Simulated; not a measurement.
# Relaxation around Cr on the Li site in LiF

Cr on the Li site in LiF, a crystal with space group Fm3̄m: charge state +3, in a supercell of 54 atoms whose total spin moment was set to 2 μB. The atoms were relaxed with PBEsol.

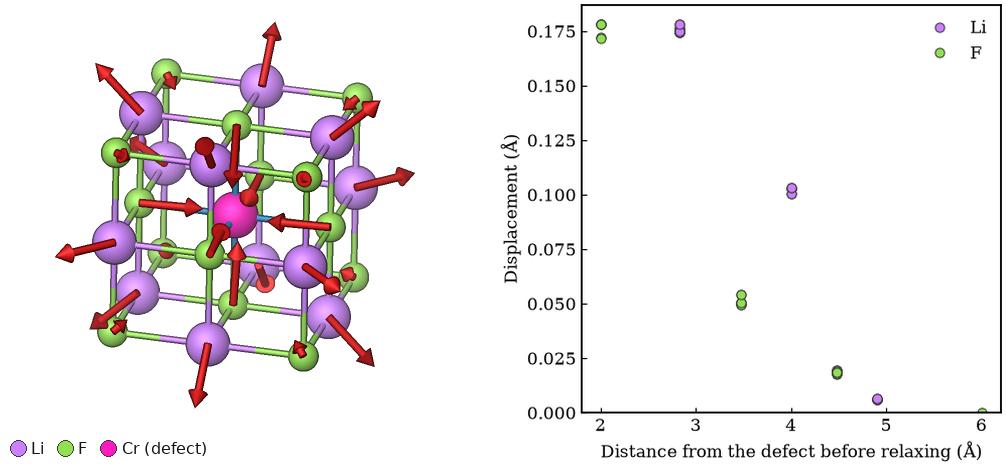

Left: the surroundings of the defect before relaxing, with arrows 8 times as long as the displacements. Right: how far each other atom moves.

The nearest neighbours of the Cr atom are six F. Their distance from it shrinks from 2.00 to 1.83 Å on average. The largest displacement of another atom is 0.18 Å; beyond 4.2 Å, half the shortest distance between a defect and its periodic image, no atom moves by more than 0.02 Å.

Cost of the run (relaxation of atoms, PBEsol, spin-polarised, Li26CrF27, 54 atoms, charge +3, k-mesh 1×1×1, cutoff 420 eV): 1.8 min of wall time on 4 threads of Arm Neoverse V1, shared host.
